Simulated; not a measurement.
# CdS (Greenockite): G0W0 under other settings

A base run on CdS (Greenockite), then changed inputs.

Program: an electronic-structure code. Level of theory: G0W0 on PBE, plane waves, norm-conserving pseudopotentials. Results are calculated unless marked as measured.

## 1. Starting point

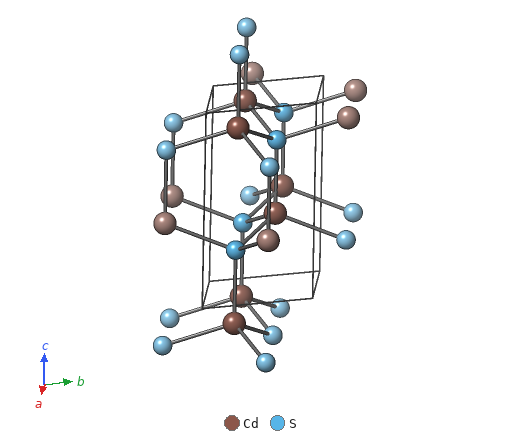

The cell as given, slightly off an axis (cadmium brown, sulfur blue). 2×1×1 cells are drawn. Some periodic images of atoms are drawn too.

The cell and positions come from the Crystallography Open Database and are kept as given unless a step says otherwise.

## 2. The base run: 6×6×2 mesh, 225 empty bands, screening to 100 eV, norm-conserving files

G0W0 replaces the xc potential by the self-energy, built once from these orbitals. Only a window of levels is corrected, while the sums run over the empty bands that the input names. This step takes norm-conserving files.

Contents of input.yaml:

```yaml
crystal:
  lattice:
    - [4.137, 0.0, 0.0]
    - [-2.0685, 3.5827470955, 0.0]
    - [0.0, 0.0, 6.7144]
  atoms:
    - { symbol: Cd, position: [0.6666666667, 0.3333333333, 0.0] }
    - { symbol: Cd, position: [0.3333333333, 0.6666666667, 0.5] }
    - { symbol: S, position: [0.6666666667, 0.3333333333, 0.375] }
    - { symbol: S, position: [0.3333333333, 0.6666666667, 0.875] }
kpoints:
  mp_grid: { grid: [6, 6, 2] }
hamiltonian:
  xc: pbe
  pseudopotentials: { kind: nc }
scf:
  occupations: { method: fixed }
gw:
  n_empty_bands: 225
  ecut_chi: 100
  qp_bands: [v2, c2]
  qp_kpoints: band_edges
  screening: { model: contour_deformation }
```

On the command line:

```bash
$ dft run input.yaml --threads 3 --pin off --max-ram 92160MiB --backend cuda --events-out ev --progress --plain --runs-dir out --devices 1 --max-vram 13GiB
```

Numbers of over 12 decimals in the logs are rounded to 6 here.

Log:

```text
GPUs: using 1 of 1 available (devices: 1).
Engine: dft, x86_64-unknown-linux-gnu
Pseudopotentials: kind: nc
Pseudopotential: Cd, nc, valence charge 20, recommended cutoff 1071 eV (normal), Cd.nc.paw
Pseudopotential: S, nc, valence charge 6, recommended cutoff 770 eV (normal), S.nc.paw (PseudoDojo's, or run here from an input of PseudoDojo's: the run reads no file of this project's for it)
Functional definition: PBE
  parameter kappa = 0.804
  parameter beta = 0.066725
  exchange = pbe_x(kappa = kappa, mu = beta*pi^2/3)
  correlation = pbe_c(beta = beta)
device memory: the entry about to start is reckoned to put 2.3 GiB on a device that reports 63.4 GiB free (of which the cap on the GPU budget leaves the run 13.0 GiB)
GPU FFT provider: cuFFT
GPU libraries: cuBLAS 13.8.2, cuFFT 12.4.0, cuSOLVER 12.3.4
Crystal: 4 atoms, lattice volume = 99.520 Å³
Basis set: ecut = 1071 eV, 7895 PW (Γ)
Bands: 32, of which v1, the nominal top of the filled ones, is band 26 counted from 1 (25 counted from 0)
Symmetry: 12 space group operations
Space group: P63mc (ITA 186), of the structure as read, at distance tolerance 4.6e-5 Å
k-points: 14 of 72
Non-local potential: Cd, projectors of the file, l = 0: 2, l = 1: 2, l = 2: 2, l = 3: 1
Non-local potential: S, projectors of the file, l = 0: 2, l = 1: 2, l = 2: 2
Initial density: superposition of atomic densities (chi_scale 0.1, normalization cell, long waves kept (reshape's long-wave potential 0.00 eV rms))
Initial wavefunctions: pseudopotential atomic-orbital guess
GPU buffer pool allocated for 145800 grid points (all kernels)
GPU transforms: local potential and band sums: pruned to the plane-wave sphere, on 45×45×72
Functional: x = pbe(κ = 0.804, μ = 0.219515), c = pbe(β = 0.066725)
SCF iter   1: F=—  HF=-10136.026263 eV  |F-HF|=—  |Δ(HF+E_count)|=         —  Δρ=3.38e-2  dr2=8.22e-1  ethr=3.10e-3  ⟨swp⟩=6.6  Hψ=1797  notcnv=0  defer=54
preconditioner: auto → Resta (q_TF=auto, 2.449 Å⁻¹)  ε∞=4.5  [insulator: Δε(μ)=1.424 eV  Ē_g=11.919 eV  n_scr=22 (ndim 8)  ℏωp=22.3 eV  f_vac=0.071  ε∞_Penn≈4.5]
SCF iter   2: F=—  HF=-10135.847535 eV  |F-HF|=—  |Δ(HF+E_count)|=   1.79e-1  Δρ=1.44e-2  dr2=1.72e-1  ethr=1.58e-3  ⟨swp⟩=3.0  Hψ=817  notcnv=0  defer=55
SCF iter   3: F=—  HF=-10135.829062 eV  |F-HF|=—  |Δ(HF+E_count)|=   1.85e-2  Δρ=4.15e-3  dr2=1.74e-2  ethr=3.31e-4  ⟨swp⟩=2.4  Hψ=524  notcnv=0  defer=55
SCF iter   4: F=—  HF=-10135.832961 eV  |F-HF|=—  |Δ(HF+E_count)|=   3.90e-3  Δρ=1.17e-3  dr2=1.29e-3  ethr=3.35e-5  ⟨swp⟩=2.9  Hψ=783  notcnv=0  defer=56
SCF iter   5: F=—  HF=-10135.834265 eV  |F-HF|=—  |Δ(HF+E_count)|=   1.30e-3  Δρ=3.56e-4  dr2=1.59e-4  ethr=2.48e-6  ⟨swp⟩=2.3  Hψ=788  notcnv=0  defer=55
[...]
E_band       = -1011.011024
  E_kinetic    = 3470.841777
  E_local      = -10670.873498  (includes V_loc(G=0)·N_el)
  E_nonlocal   = 410.275685
  E_hartree    = 3546.186177
  E_xc         = -1492.569018
  E_vxc        = -1313.636357  (∫ρ·V_xc dr)
  E_ewald      = -5399.695785
  E_smearing   = -0.000000  (= −TS)
  E_closure    = 0.000000  (closes the sum)
  Σ components = -10135.834661   (vs F -10135.834661, Δ=0.00e0)
--- Band table (eV; the first three rows and the last of 14) ---
  k-point 0: bands = [... 22 lower, 6.1740, 6.9003, 6.9422, 6.9422, 8.1614, 9.7476, 13.4095, 13.4095, ... 2 higher]
  k-point 1: bands = [... 22 lower, 6.5444, 6.5444, 6.5444, 6.5444, 9.8060, 9.8060, 13.1308, 13.1308, ... 2 higher]
  k-point 2: bands = [... 22 lower, 5.7504, 5.8599, 6.6965, 6.7583, 9.2997, 10.6036, 12.6970, 13.7591, ... 2 higher]
  k-point 13: bands = [... 22 lower, 4.5310, 4.5310, 5.8239, 5.8239, 11.3554, 11.3554, 13.0370, 13.0370, ... 2 higher]
--- G₀W₀: contour deformation, 7 samples at zero and on the imaginary axis and 1 off it, 72 q-points, 225 empty bands' worth ---
  eigenvalues of the whole cell's RPA ε∞ on this k-mesh (on a slab, of 1 + 4πα/V) = 6.9852, 6.9852, 7.1385; static W/v taken at q = 0 is 0.141424
  bands read: the sum over 251 bands ends inside a degenerate multiplet in 7 slots, whose members it reads at an even weight; the widest, k=1: bands 251 to 254 (counted from 1) at 1/4 each
  gw.qp_kpoints: band_edges: 9 of 14 stored k-points solved, in 1 pass; an edge of the gap read off the rows below is read off those points alone
    valence top: of the k-points left out ik 8 came nearest to being solved in a further pass, in band 26 (counted from 1, as in the quasiparticle table): it holds the edge there only if its correction is more favourable than any solved in that band by at least 0.618 eV; those differ by 0.136 eV
    conduction bottom: of the k-points left out ik 8 came nearest to being solved in a further pass, in band 27 (counted from 1, as in the quasiparticle table): it holds the edge there only if its correction is more favourable than any solved in that band by at least 2.200 eV; those differ by 0.239 eV
    ik  band        ε_KS         Σx   Σc(E_QP)       V_xc       Z   E_QP_lin       E_QP  E_QP is
     0    25      6.9422   -20.8109     2.2245   -18.0609  0.7458     6.4065     6.4166  root
     0    26      6.9422   -20.8109     2.2245   -18.0609  0.7458     6.4065     6.4166  root
     0    27      8.1614    -8.7291    -3.5293   -12.4740  0.7863     8.3783     8.3771  root
     0    28      9.7476    -8.1945    -3.8993   -12.4469  0.7833    10.1046    10.1008  root
     1    25      6.5444   -20.2805     2.3548   -17.3482  0.7432     5.9538     5.9669  root
     1    26      6.5444   -20.2805     2.3548   -17.3482  0.7432     5.9538     5.9669  root
     1    27      9.8060    -8.7207    -3.8187   -12.8768  0.7774    10.1469    10.1434  root
     1    28      9.8060    -8.7207    -3.8187   -12.8768  0.7774    10.1469    10.1434  root
[...]
13    25      5.8239   -19.2448     2.5734   -16.0253  0.7352     5.1592     5.1779  root
    13    26      5.8239   -19.2448     2.5734   -16.0253  0.7352     5.1592     5.1779  root
    13    27     11.3554    -8.3253    -4.2494   -13.0294  0.7705    11.8180    11.8101  root
    13    28     11.3554    -8.3253    -4.2494   -13.0294  0.7705    11.8180    11.8101  root
[key lines of the parts left out:]
SCF converged after 8 iterations
Free energy (F): -10135.834661 eV
Fermi energy:    6.942154 eV
```

Run time: 24 s. Hardware: 1 × NVIDIA H100 80GB HBM3 (shared by 6 runs) with 3 threads of AMD EPYC 7R13 (Zen 3), shared host; peak memory 1.7 GiB.

Numbers from this step:

* bands summed: 251
* RPA ε∞ on this mesh (eigenvalues): 6.985, 6.985, 7.138
* plane waves in the screening matrix: 233
* q-points in the mesh: 72
* G0W0 gap on the mesh: 1.960 eV
* k of the valence top: 0, 0, 0
* k of the conduction bottom: 0, 0, 0
* starting gap on the mesh: 1.219 eV
* Z at the valence top: 0.7458
* Z at the conduction bottom: 0.7863
* least direct G0W0 gap on the computed points: 1.960 eV

The gap on the mesh goes from 1.22 eV to 1.96 eV, a correction of +0.74 eV. Between the two edge states, bare exchange in place of the xc potential would open the gap by 6.49 eV, and correlation takes back 5.75 eV.

## 3. Variant: static remainder

input.yaml: that of step 2 with these lines changed.

```diff
@@ -18,3 +18,3 @@
 gw:
-  n_empty_bands: 225
+  n_empty_bands: 105
   ecut_chi: 100
@@ -23 +23,2 @@
   screening: { model: contour_deformation }
+  static_remainder: true
```

Log:

```text
Warning: gw takes pair_densities: pseudo, which can misplace gaps by tens of per cent, since gw.static_remainder lacks the terms of the atoms
GPUs: using 1 of 1 available (devices: 1).
[...]
GPU FFT provider: cuFFT
GPU libraries: cuBLAS 13.8.2, cuFFT 12.4.0, cuSOLVER 12.3.4
Crystal: 4 atoms, lattice volume = 99.520 Å³
Basis set: ecut = 1071 eV, 7895 PW (Γ)
Bands: 32, of which v1, the nominal top of the filled ones, is band 26 counted from 1 (25 counted from 0)
[... 1 set-up line as in the run before ...]
[...]
k-points: 14 of 72
[...]
GPU buffer pool allocated for 145800 grid points (all kernels)
[...]
SCF iter   1: F=—  HF=-10136.026263 eV  |F-HF|=—  |Δ(HF+E_count)|=         —  Δρ=3.38e-2  dr2=8.22e-1  ethr=3.10e-3  ⟨swp⟩=6.6  Hψ=1797  notcnv=0  defer=54
[...]
SCF iter   8: F=-10135.834661 eV  HF=-10135.834661 eV  |F-HF|=4.87e-8  |Δ(HF+E_count)|=   5.89e-7  Δρ=5.04e-6  dr2=3.11e-8  ethr=1.92e-10  ⟨swp⟩=14.3  Hψ=2735  notcnv=0
SCF 1 converged in 8 iterations: F = -10135.834661 eV  dr2 = 3.11e-8
[...]
NSCF: frozen V_eff on 14 k-points, pencils in batches of 32, up to order 128
[...]
NSCF: frozen V_eff on 14 k-points
G₀W₀ screening: q 1/14
[... further progress lines ...]
SCF converged after 8 iterations
Free energy (F): -10135.834661 eV
[...]
Internal energy: -10135.834661 eV  (E = F + TS)
E sigma→0 (E₀):  -10135.834661 eV
Fermi energy:    6.942154 eV
[...]
--- Band table (eV; the first three rows and the last of 14) ---
  k-point 0: bands = [... 22 lower, 6.1740, 6.9003, 6.9422, 6.9422, 8.1614, 9.7476, 13.4095, 13.4095, ... 2 higher]
  k-point 1: bands = [... 22 lower, 6.5444, 6.5444, 6.5444, 6.5444, 9.8060, 9.8060, 13.1308, 13.1308, ... 2 higher]
  k-point 2: bands = [... 22 lower, 5.7504, 5.8599, 6.6965, 6.7583, 9.2997, 10.6036, 12.6970, 13.7591, ... 2 higher]
  k-point 13: bands = [... 22 lower, 4.5310, 4.5310, 5.8239, 5.8239, 11.3554, 11.3554, 13.0370, 13.0370, ... 2 higher]
[...]
static-remainder magnitude (band-truncation diagnostic): 0.7728 eV
[...]
0    25      6.9422   -18.2430     2.1070   -15.3070  0.7454     6.0790     6.1131  root
     0    26      6.9422   -18.2430     2.1070   -15.3070  0.7454     6.0790     6.1131  root
     0    27      8.1614    -6.9735    -3.5809   -10.6577  0.7861     8.2648     8.2645  root
     0    28      9.7476    -6.8632    -3.9293   -11.0234  0.7836     9.9800     9.9785  root
     1    25      6.5444   -17.9105     2.2584   -14.8021  0.7427     5.6565     5.6944  root
     1    26      6.5444   -17.9105     2.2584   -14.8021  0.7427     5.6565     5.6944  root
     1    27      9.8060    -7.0956    -3.8753   -11.1498  0.7774     9.9857     9.9848  root
     1    28      9.8060    -7.0956    -3.8753   -11.1498  0.7774     9.9857     9.9848  root
[...]
13    25      5.8239   -17.2212     2.5137   -13.8378  0.7347     4.9107     4.9541  root
    13    26      5.8239   -17.2212     2.5137   -13.8378  0.7347     4.9107     4.9541  root
    13    27     11.3554    -6.9478    -4.2958   -11.5434  0.7709    11.6583    11.6552  root
    13    28     11.3554    -6.9478    -4.2958   -11.5434  0.7709    11.6583    11.6552  root
```

The job ended after 15 s (1 × NVIDIA H100 80GB HBM3 (shared by 6 runs) with 3 threads; peak memory 1.4 GiB; 20 s of CPU time).

Against the base:

| setting | base | variant |
| --- | --- | --- |
| empty bands | 225 | 105 |
| static remainder | - | true |

| quantity | variant | base |
| --- | --- | --- |
| starting gap on the mesh | 1.219 | 1.219 |
| G0W0 gap on the mesh | 2.151 | 1.960 |
| least direct G0W0 gap on the computed points | 2.151 | 1.960 |
| Z at the valence top | 0.745 | 0.746 |
| Z at the conduction bottom | 0.786 | 0.786 |

## 4. Results

```yaml
base: 1.96 eV, 24 s
static_remainder: 2.15 eV, 15 s
```

Static remainder: the gap moves by +0.19 eV; such settings are too crude to quote. The variant differs from the base in empty bands and static remainder together, so the change can't be laid to one of them. This option needs pseudo pair densities, which the log warns can misplace gaps. All runs here use a coarse mesh and modest cutoffs; they test settings and are not final values. The 6×6×2 mesh is coarse for this cell (its supercell is 13 Å along the shortest edge). The RPA ε∞ on it, from the PBE start, is 6.99 and 7.14; such meshes misread the long-range screening, most where the gap is narrow. The many-body steps are scalar-relativistic: spin-orbit coupling is not in them.

[Paths, hosts, dates, memory and timing lines, banners, echoed tables and standing remarks are left out of the program output.]

[Logs are printed without paths, hosts, clocks, repeated set-up lines and the standing remarks that a program may print on its own settings, such as how far it seeks lower states.]

[Runs of the session that timed out or met a known fault of the program may be left out.]

[Cells called generated may have been cut or substituted from an entry of the Crystallography Open Database or the Materials Project.]

[Hosts, paths, dates, database ids (printed as entryN), source tags and the programs' standing remarks are cut or masked in the printed files.]
